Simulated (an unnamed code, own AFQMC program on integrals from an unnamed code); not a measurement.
# SiCO (singlet): AFQMC on the coupled-cluster ladder at distance C1–Si2 = 1.831 Å, cc-pVDZ

Aim: compute SiCO (singlet) with auxiliary-field quantum Monte Carlo on the same integrals as coupled cluster, and set the energies side by side.

Method: cc-pVDZ, frozen cores; program: unnamed code, Gaussian basis, and an in-house AFQMC program on its integrals; all values are calculated.

The runs, in order: PBE (unrestricted); r2SCAN (unrestricted); PBE0 (unrestricted); B3LYP (unrestricted); wB97M-V (unrestricted); B2PLYP (unrestricted); CCSD(T) on RHF; CCSDT(Q) on RHF; Phaseless AFQMC, CISD trial on RHF; Phaseless AFQMC, single-determinant trial on RHF; Free-projection AFQMC, CISD trial on RHF; UHF; CCSD(T) on UHF; CCSDT(Q) on UHF; Phaseless AFQMC, single-determinant trial on UHF; Phaseless AFQMC, CISD trial on UHF; Free-projection AFQMC, single-determinant trial on UHF.

13 further runs of the same task are left out: 13 that didn't finish. Runs told in other sessions of the task aren't counted.

## 1. What is computed

The geometry derives from a PBE0/def2-TZVP stationary point (not a proven minimum). One bond is set to the value named and the two fragments are kept rigid.

3 atoms, charge 0, spin multiplicity 1.

Atoms are counted from 1 here; the program's logs count them from 0.

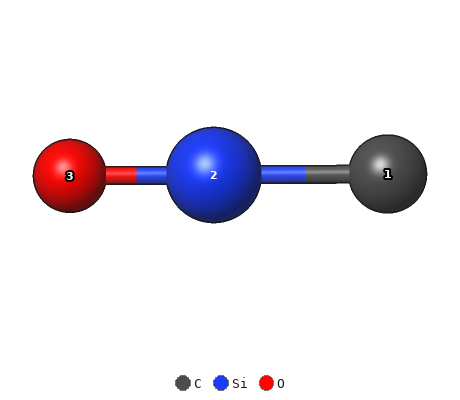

The structure; carbon dark grey, silicon blue, oxygen red; atoms are numbered from 1 in the order of the file.

## 2. PBE (unrestricted)

File in.yaml:

```yaml
crystal:
  periodic: [false, false, false]
  atoms:
    - {symbol: C, position_ang: [0.000000, 0.000000, -1.725733]}
    - {symbol: Si, position_ang: [0.000000, 0.000000, 0.105667]}
    - {symbol: O, position_ang: [0.000000, 0.000000, 1.620067]}
basis:
  gaussian: {orbitals: cc-pVDZ}
magnetization: {spin_polarized: true, initial_magnetization: 0}
hamiltonian: {xc: {name: PBE}}
output: {orbitals: {seedname: orbitals}}
```

Run with:

```
dft run in.yaml --threads 1 --pin off --events-out ev --progress --plain --max-ram 1382MiB
```

Output:

```text
Functional definition: PBE
  name "PBE"
  cite "Perdew, Burke & Ernzerhof, Phys. Rev. Lett. 77, 3865 (1996) doi:10.1103/PhysRevLett.77.3865"
  parent pbe
  parameter kappa = 0.804
  parameter beta = 0.06672455060314922
  exchange = pbe_x(kappa = kappa, mu = beta*pi^2/3)
  correlation = pbe_c(beta = beta)
553 factors; their error is unknown
mean field evaluation 1: about -10937.5816 eV, gradient 4.8e1 eV
mean field evaluation 2: about -10800.8288 eV, gradient 1.4e2 eV
mean field evaluation 4: about -10943.2638 eV, gradient 2.6e1 eV
mean field evaluation 8: about -10947.5045 eV, gradient 1.8e0 eV
mean field evaluation 16: about -10947.5259 eV, gradient 1.9e-2 eV
mean field evaluation 32: about -10948.4729 eV, gradient 1.6e-4 eV
mean field evaluation 64: about -10946.1073 eV, gradient 6.7e0 eV
mean field evaluation 96: about -10948.4737 eV, gradient 1.2e-2 eV
mean field evaluation 128: about -10948.4729 eV, gradient 1.7e-5 eV
mean field -10948.47286960 eV, -402.3489568162 hartree, gradient 1.7e-5 eV, S^2 1.003473; 10 other end points of the search recorded, 0 dependent functions left out
reference -10948.47289225 eV, -402.3489576487 hartree; 14, 14 occupied and 32, 32 virtual orbitals, 553 factors
Total energy: -10948.47289225 eV, -402.3489576487 hartree
```

Run time: 2.2 s. Hardware: 1 thread of AMD EPYC 9R45 (Zen 5), shared host.

From the report: ⟨S²⟩ of the determinant 1.003 (pure singlet: 0.00). The determinant of PBE (⟨S²⟩ 1.00) is far from a pure spin state, so its energy mixes those of several spin states; that is harmless only where they are near-degenerate.

## 3. r2SCAN (unrestricted)

in.yaml: that of step 2 with these lines changed.

```diff
@@ -9,3 +9,2 @@
 magnetization: {spin_polarized: true, initial_magnetization: 0}
-hamiltonian: {xc: {name: PBE}}
-output: {orbitals: {seedname: orbitals}}
+hamiltonian: {xc: {name: r2SCAN}}
```

Launched as before.

Output:

```text
Functional definition: r2SCAN
  name "r2SCAN"
  cite "Furness, Kaplan, Ning, Perdew & Sun, J. Phys. Chem. Lett. 11, 8208 (2020) doi:10.1021/acs.jpclett.0c02405"
  cite "Furness, Kaplan, Ning, Perdew & Sun, J. Phys. Chem. Lett. 11, 9248 (2020) doi:10.1021/acs.jpclett.0c03077"
  parent r2scan
  parameter k0 = 0.174
  parameter k1 = 0.065
  parameter a1 = 4.9479
  exchange = r2scan_x(k0 = k0, k1 = k1, a1 = a1)
  correlation = r2scan_c
553 factors; their error is unknown
mean field evaluation 1: about -10943.9883 eV, gradient 4.4e1 eV
mean field evaluation 2: about -10822.6148 eV, gradient 1.4e2 eV
mean field evaluation 4: about -10940.3645 eV, gradient 4.8e1 eV
mean field evaluation 8: about -10952.3460 eV, gradient 7.6e-2 eV
mean field evaluation 16: about -10952.4166 eV, gradient 7.6e-1 eV
mean field evaluation 32: about -10800.3594 eV, gradient 1.4e2 eV
mean field -10953.55515648 eV, -402.5357274143 hartree, gradient 4.3e-5 eV, S^2 1.006873; 4 other end points of the search recorded, 0 dependent functions left out
reference -10953.55516422 eV, -402.5357276986 hartree; 14, 14 occupied and 32, 32 virtual orbitals, 553 factors
Total energy: -10953.55516422 eV, -402.5357276986 hartree
```

It took 2.6 s on 1 thread of AMD EPYC 9R45 (Zen 5), shared host.

From the report: ⟨S²⟩ of the determinant 1.007 (pure singlet: 0.00). The determinant of r2SCAN (⟨S²⟩ 1.01) is far from a pure spin state, so its energy mixes those of several spin states; that is harmless only where they are near-degenerate.

## 4. PBE0 (unrestricted)

in.yaml: that of step 3 with these lines changed.

```diff
@@ -9,2 +9,3 @@
 magnetization: {spin_polarized: true, initial_magnetization: 0}
-hamiltonian: {xc: {name: r2SCAN}}
+hamiltonian: {xc: {name: PBE0}}
+output: {orbitals: {seedname: orbitals}}
```

Same command.

Output (excerpt; [...] marks lines left out):

```text
Functional definition: PBE0
  name "PBE0"
  cite "Adamo & Barone, J. Chem. Phys. 110, 6158 (1999) doi:10.1063/1.478522"
  cite "Perdew, Burke & Ernzerhof, Phys. Rev. Lett. 77, 3865 (1996) doi:10.1103/PhysRevLett.77.3865"
  parent pbe
[...]
447 factors; integrals over basis functions are off by at most 7.6e-4 eV
[...]
mean field -10948.79691968 eV, -402.3608654372 hartree, gradient 1.9e-5 eV, S^2 1.005731; 6 other end points of the search recorded, 0 dependent functions left out
reference -10948.79693692 eV, -402.3608660707 hartree; 14, 14 occupied and 32, 32 virtual orbitals, 447 factors
Total energy: -10948.79693692 eV, -402.3608660707 hartree
```

It took 1.8 s on 1 thread of AMD EPYC 9R45 (Zen 5), shared host.

From the report: ⟨S²⟩ of the determinant 1.006 (pure singlet: 0.00). The determinant of PBE0 (⟨S²⟩ 1.01) is far from a pure spin state, so its energy mixes those of several spin states; that is harmless only where they are near-degenerate.

## 5. B3LYP (unrestricted)

in.yaml: that of step 4 with these lines changed.

```diff
@@ -9,3 +9,2 @@
 magnetization: {spin_polarized: true, initial_magnetization: 0}
-hamiltonian: {xc: {name: PBE0}}
-output: {orbitals: {seedname: orbitals}}
+hamiltonian: {xc: {name: B3LYP}}
```

Same command.

Output (excerpt; [...] marks lines left out):

```text
Functional definition: B3LYP
  name "B3LYP"
  cite "Stephens, Devlin, Chabalowski & Frisch, J. Phys. Chem. 98, 11623 (1994) doi:10.1021/j100096a001"
  cite "Becke, Phys. Rev. A 38, 3098 (1988) doi:10.1103/PhysRevA.38.3098"
  cite "Lee, Yang & Parr, Phys. Rev. B 37, 785 (1988) doi:10.1103/PhysRevB.37.785"
  cite "Vosko, Wilk & Nusair, Can. J. Phys. 58, 1200 (1980) doi:10.1139/p80-159"
[...]
447 factors; integrals over basis functions are off by at most 7.6e-4 eV
[...]
mean field -10956.14878253 eV, -402.6310414136 hartree, gradient 1.0e-5 eV, S^2 1.004840; 6 other end points of the search recorded, 0 dependent functions left out
reference -10956.14894315 eV, -402.6310473163 hartree; 14, 14 occupied and 32, 32 virtual orbitals, 447 factors
Total energy: -10956.14894315 eV, -402.6310473163 hartree
```

It took 1.7 s on 1 thread of AMD EPYC 9R45 (Zen 5), shared host.

From the report: ⟨S²⟩ of the determinant 1.005 (pure singlet: 0.00). The determinant of B3LYP (⟨S²⟩ 1.00) is far from a pure spin state, so its energy mixes those of several spin states; that is harmless only where they are near-degenerate.

## 6. wB97M-V (unrestricted)

in.yaml: that of step 5 with these lines changed.

```diff
@@ -9,2 +9,3 @@
 magnetization: {spin_polarized: true, initial_magnetization: 0}
-hamiltonian: {xc: {name: B3LYP}}
+hamiltonian: {xc: {name: wB97M-V}}
+output: {orbitals: {seedname: orbitals}}
```

Same command.

Output (excerpt; [...] marks lines left out):

```text
Functional definition: wB97M-V
  name "wB97M-V"
  cite "Mardirossian & Head-Gordon, J. Chem. Phys. 144, 214110 (2016) doi:10.1063/1.4952647"
  cite "Becke, J. Chem. Phys. 107, 8554 (1997) doi:10.1063/1.475007"
  cite "Vydrov & Van Voorhis, J. Chem. Phys. 133, 244103 (2010) doi:10.1063/1.3521275"
  # Of w^i u^j: cxij and so on, Table III.
[...]
  gx(w, u) = 1 - cx + cx01*u + cx10*w
  gss(w, u) = css00 + css04*u^4 + css10*w + css20*w^2 + css43*w^4*u^3
  gos(w, u) = cos00 + cos10*w + (cos20 + cos21*u)*w^2 + (cos60 + cos61*u)*w^6
[...]
      + integral(e_c_pw_mod_opposite_spin*gos(b97_w_opposite, b97_u_opposite)) + vv10(b, c)
447 factors; integrals over basis functions are off by at most 7.6e-4 eV
127 factors; integrals over basis functions are off by at most 1.7e-5 eV
[...]
mean field -10954.13622371 eV, -402.5570812411 hartree, gradient 6.4e-5 eV, S^2 1.004113; 5 other end points of the search recorded, 0 dependent functions left out
reference -10954.13625300 eV, -402.5570823177 hartree; 14, 14 occupied and 32, 32 virtual orbitals, 447 factors
Total energy: -10954.13625300 eV, -402.5570823177 hartree
```

It took 4.2 s on 1 thread of AMD EPYC 9R45 (Zen 5), shared host.

From the report: ⟨S²⟩ of the determinant 1.004 (pure singlet: 0.00). The determinant of wB97M-V (⟨S²⟩ 1.00) is far from a pure spin state, so its energy mixes those of several spin states; that is harmless only where they are near-degenerate.

## 7. B2PLYP (unrestricted)

in.yaml: that of step 6 with these lines changed.

```diff
@@ -9,3 +9,3 @@
 magnetization: {spin_polarized: true, initial_magnetization: 0}
-hamiltonian: {xc: {name: wB97M-V}}
-output: {orbitals: {seedname: orbitals}}
+hamiltonian: {xc: {name: B2PLYP}}
+correlation: {electrons: outside_noble_gas}
```

Same command.

Output (excerpt; [...] marks lines left out):

```text
Functional definition: B2PLYP
  name "B2PLYP"
  cite "Grimme, J. Chem. Phys. 124, 034108 (2006) doi:10.1063/1.2148954"
  cite "Becke, Phys. Rev. A 38, 3098 (1988) doi:10.1103/PhysRevA.38.3098"
  cite "Lee, Yang & Parr, Phys. Rev. B 37, 785 (1988) doi:10.1103/PhysRevB.37.785"
[...]
447 factors; integrals over basis functions are off by at most 7.6e-4 eV
[...]
mean field -10946.13474413 eV, -402.2630322902 hartree, gradient 1.4e-6 eV, S^2 1.008242; 6 other end points of the search recorded, 0 dependent functions left out
7 core orbitals not correlated: weight in the atoms' cores, before any rotation towards them, 1.000 or more for the frozen orbitals, at most 0.000 for the correlated occupied ones
reference -10946.13484703 eV, -402.2630360716 hartree; 7, 7 occupied and 32, 32 virtual orbitals, 447 factors
second order -12.92278961 eV of doubles, -0.00000000 eV of singles
Total energy: -10949.62400022 eV, -402.3912600865 hartree
```

Run time: 2.3 s. Hardware: 1 thread of AMD EPYC 9R45 (Zen 5), shared host.

From the report: ⟨S²⟩ of the determinant 1.008 (pure singlet: 0.00). The determinant of B2PLYP (⟨S²⟩ 1.01) is far from a pure spin state, so its energy mixes those of several spin states; that is harmless only where they are near-degenerate.

## 8. CCSD(T) on RHF

in.yaml: that of step 7 with these lines changed.

```diff
@@ -8,4 +8,3 @@
   gaussian: {orbitals: cc-pVDZ}
-magnetization: {spin_polarized: true, initial_magnetization: 0}
-hamiltonian: {xc: {name: B2PLYP}}
-correlation: {electrons: outside_noble_gas}
+magnetization: {spin_polarized: false}
+correlation: {method: ccsd_t, electrons: outside_noble_gas, hamiltonian_folder: ham}
```

Launched as before.

Output (excerpt; [...] marks lines left out):

```text
Functional definition: HF
  name "HF"
  cite "Fock, Z. Phys. 61, 126 (1930) doi:10.1007/BF01340294"
  parent pbe
[...]
447 factors; integrals over basis functions are off by at most 7.6e-4 eV
[...]
mean field -10923.15242803 eV, -401.4184477513 hartree, gradient 2.5e-6 eV, S^2 0.000000; 7 other end points of the search recorded, 0 dependent functions left out; unrestricted orbitals would lower it
[...]
determinant -10923.15242803 eV, -401.4184477513 hartree, with singles and doubles -10934.03500342 eV, -401.8183750206 hartree
determinant -10918.11166657 eV, -401.2332031844 hartree, with singles and doubles -10929.48949152 eV, -401.6513305391 hartree
unrestricted determinant -10924.40543448 eV, -401.4644948892 hartree, S^2 1.0119
7 core orbitals not correlated: weight in the atoms' cores, before any rotation towards them, 1.000 or more for the frozen orbitals, at most 0.000 for the correlated occupied ones
reference -10923.15242803 eV, -401.4184477513 hartree; 7, 7 occupied and 32, 32 virtual orbitals, 447 factors
second order -10.27207125 eV of doubles, -0.00000000 eV of singles
cycle   1  -10.88652883 eV  change   -4.0e-3 eV  update   5.3e-3
[...]
cycle  12  -10.89148830 eV  change   -8.6e-6 eV  update   7.9e-6
perturbative correction -0.55255108 eV, -0.0203058778 hartree
Total energy: -10934.59646740 eV, -401.8390084414 hartree
```

Wall time 0.66 s (1 thread of AMD EPYC 9R45 (Zen 5), shared host).

From the report: correlation -11.4440 eV; T1 0.035; largest double amplitude 0.10.

This run also writes the integrals to the folder ham.

## 9. CCSDT(Q) on RHF

in.yaml: that of step 8 with these lines changed.

```diff
@@ -9,2 +9,2 @@
 magnetization: {spin_polarized: false}
-correlation: {method: ccsd_t, electrons: outside_noble_gas, hamiltonian_folder: ham}
+correlation: {method: ccsdt_q, electrons: outside_noble_gas}
```

Same command.

Output (excerpt; [...] marks lines left out):

```text
Functional definition: HF
  name "HF"
  cite "Fock, Z. Phys. 61, 126 (1930) doi:10.1007/BF01340294"
  parent pbe
[...]
813 factors; integrals over basis functions are off by at most 2.0e-7 eV
[...]
mean field -10923.15253832 eV, -401.4184518047 hartree, gradient 2.6e-6 eV, S^2 0.000000; 7 other end points of the search recorded, 0 dependent functions left out; unrestricted orbitals would lower it
determinant -10923.15253832 eV, -401.4184518047 hartree, with singles and doubles -10934.03513748 eV, -401.8183799472 hartree
determinant -10918.11178976 eV, -401.2332077116 hartree, with singles and doubles -10929.48966795 eV, -401.6513370229 hartree
unrestricted determinant -10924.40554923 eV, -401.4644991062 hartree, S^2 1.0119
7 core orbitals not correlated: weight in the atoms' cores, before any rotation towards them, 1.000 or more for the frozen orbitals, at most 0.000 for the correlated occupied ones
reference -10923.15253832 eV, -401.4184518047 hartree; 7, 7 occupied and 32, 32 virtual orbitals, 813 factors
second order -10.27211499 eV of doubles, -0.00000000 eV of singles
cycle   1  -10.13982362 eV  change    1.3e-1 eV  update   1.8e-1
[...]
cycle  41  -11.54428520 eV  change   -6.3e-7 eV  update   2.5e-7
perturbative correction -0.15227840 eV, -0.0055961280 hartree
Total energy: -10934.84910193 eV, -401.8482925889 hartree
```

Run time: 7 s. Hardware: 1 thread of AMD EPYC 9R45 (Zen 5), shared host; peak memory 0.28 GiB.

From the report: correlation -11.6966 eV; T1 0.038; largest double amplitude 0.43.

## 10. Phaseless AFQMC, CISD trial on RHF

It reads the integrals that the CCSD(T) run on this determinant wrote.

Run with:

```
afqmc ham --method phaseless --trial cisd --walkers 60 --populations 1 --least-time 40 --time-step 0.005 --steps-per-block 50 --equilibration-blocks 28 --max-blocks 300 --target-error 0.00045 --factor-cut 1e-05 --seed 3916 --release-times 0.24,0.51,0.99,1.62,2.4 --release-step 0.03 --release-every 4 --taylor-order 6
```

Output:

```text
orbitals 39  electrons 7 7  factors 291 of 447
reference energy -401.41844775 Eh
CCSD correlation -0.40025433 Eh in 17 cycles, weight of the determinant in the CISD state 0.7970
energy of the start -401.818702 Eh
 block  time / (1/Eh)  mean weight  energy / Eh
     1     0.250  0.9986  -401.812235
     2     0.500  1.0013  -401.821462
     3     0.750  0.9980  -401.823310
     4     1.000  0.9975  -401.824614
     5     1.250  1.0016  -401.821292
     6     1.500  0.9984  -401.820506
     7     1.750  1.0003  -401.828946
     8     2.000  1.0002  -401.820692
     9     2.250  1.0035  -401.826519
    10     2.500  1.0004  -401.841459
    17     4.250  1.0027  -401.838733
    25     6.250  0.9987  -401.838346
    33     8.250  0.9996  -401.835295
    41    10.250  1.0000  -401.863069
    49    12.250  1.0018  -401.852485
    57    14.250  1.0007  -401.839077
    65    16.250  1.0013  -401.841980
    73    18.250  1.0005  -401.833806
    81    20.250  1.0017  -401.859093
    89    22.250  0.9976  -401.848500
    97    24.250  0.9977  -401.826091
   105    26.250  1.0001  -401.848121
   113    28.250  0.9998  -401.861383
   121    30.250  0.9977  -401.833937
   129    32.250  0.9999  -401.823287
   137    34.250  1.0013  -401.847318
   145    36.250  0.9977  -401.884719
   153    38.250  0.9968  -401.832886
   161    40.250  1.0013  -401.865370
   169    42.250  1.0016  -401.849663
   177    44.250  0.9989  -401.880472
   185    46.250  0.9986  -401.860634
   193    48.250  0.9998  -401.847672
   201    50.250  0.9972  -401.878909
   209    52.250  1.0026  -401.823167
   217    54.250  0.9994  -401.892190
   225    56.250  0.9965  -401.841036
   233    58.250  0.9981  -401.849392
   241    60.250  1.0011  -401.857157
   249    62.250  1.0013  -401.845232
   257    64.250  0.9998  -401.869771
   265    66.250  1.0032  -401.834637
   273    68.250  0.9997  -401.838045
   281    70.250  1.0004  -401.818817
   289    72.250  1.0006  -401.856671
   297    74.250  1.0009  -401.829880
   305    76.250  0.9978  -401.856784
   313    78.250  0.9976  -401.863563
   321    80.250  0.9954  -401.844505
blocks merged  error / Eh  count
     1  0.000927  300
     2  0.001097  150
     4  0.001354  75
     8  0.001534  37
    16  0.001852  18
    32  0.002438  9
released: time / (1/Eh)  energy / Eh  error  mean overlap
  0.24  -401.844735  0.002083  0.9801
  0.51  -401.841716  0.001693  0.9910
  0.99  -401.845832  0.002237  0.9779
  1.62  -401.849661  0.003458  0.9518
  2.40  -401.848091  0.006088  0.9684
energy -401.845164 +/- 0.001852 Eh
```

Energy -10934.7640 ± 0.0504 eV. The run doesn't count as converged. Caveats: constraint bias not in the error; error above the target. The error still grows with block length (0.0417 to 0.0663 eV), so the bar may be too small.

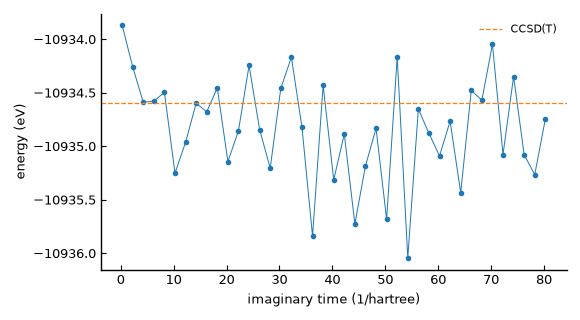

Block energies along the walk.

## 11. Phaseless AFQMC, single-determinant trial on RHF

It reads the integrals that the CCSD(T) run on this determinant wrote.

Run with:

```
afqmc ham --method phaseless --trial hf --walkers 120 --populations 1 --least-time 40 --time-step 0.005 --steps-per-block 20 --equilibration-blocks 112 --max-blocks 600 --target-error 0.00135 --factor-cut 1e-05 --seed 1706 --taylor-order 6
```

Output:

```text
orbitals 39  electrons 7 7  factors 291 of 447
reference energy -401.41844775 Eh
CCSD correlation -0.40025433 Eh in 17 cycles, weight of the determinant in the CISD state 0.7970
energy of the start -401.418448 Eh
 block  time / (1/Eh)  mean weight  energy / Eh
     1     0.100  1.0010  -401.507453
     2     0.200  1.0009  -401.574643
     3     0.300  1.0038  -401.641577
     4     0.400  1.0031  -401.674499
     5     0.500  1.0040  -401.698676
     6     0.600  0.9993  -401.719473
     7     0.700  1.0031  -401.741789
     8     0.800  1.0004  -401.743723
     9     0.900  1.0024  -401.769023
    10     1.000  1.0023  -401.799617
    18     1.800  1.0032  -401.818050
    35     3.500  0.9981  -401.864274
    52     5.200  0.9992  -401.799487
    69     6.900  1.0001  -401.853018
    86     8.600  0.9980  -401.826549
   103    10.300  1.0018  -401.901179
   120    12.000  1.0002  -401.829763
   137    13.700  0.9973  -401.837971
   154    15.400  1.0005  -401.850646
   171    17.100  1.0001  -401.793225
   188    18.800  0.9985  -401.846173
   205    20.500  1.0003  -401.786611
   222    22.200  0.9981  -401.773961
   239    23.900  1.0011  -401.841936
   256    25.600  1.0015  -401.849956
   273    27.300  1.0003  -401.840484
   290    29.000  1.0004  -401.897765
   307    30.700  0.9995  -401.791030
   324    32.400  1.0014  -401.815419
   341    34.100  1.0021  -401.869346
   358    35.800  0.9987  -401.903414
   375    37.500  0.9981  -401.929637
   392    39.200  0.9989  -401.810762
   409    40.900  0.9996  -401.784982
   426    42.600  1.0011  -401.832482
   443    44.300  0.9987  -401.819699
   460    46.000  0.9989  -401.897191
   477    47.700  1.0007  -401.892956
   494    49.400  0.9979  -401.885233
   511    51.100  1.0018  -401.845137
   528    52.800  0.9980  -401.835838
   545    54.500  0.9982  -401.811652
   562    56.200  1.0029  -401.840525
   579    57.900  0.9977  -401.814133
   596    59.600  1.0016  -401.863564
   613    61.300  1.0001  -401.873444
   630    63.000  0.9960  -401.863338
   647    64.700  0.9970  -401.872905
   664    66.400  1.0009  -401.860948
   681    68.100  0.9995  -401.817676
   698    69.800  1.0000  -401.758553
blocks merged  error / Eh  count
     1  0.001687  600
     2  0.002184  300
     4  0.002837  150
     8  0.003534  75
    16  0.004262  37
    32  0.005494  18
    64  0.007185  9
energy -401.849905 +/- 0.005494 Eh
```

Energy -10934.8930 ± 0.1495 eV. The run doesn't count as converged. Caveats: constraint bias not in the error; error not settled; error above the target. The error still grows with block length (0.1160 to 0.1955 eV), so the bar may be too small.

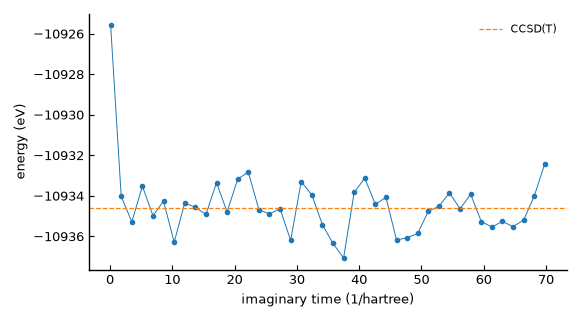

Block energies along the walk.

(Part 1 of 2 ends here.)
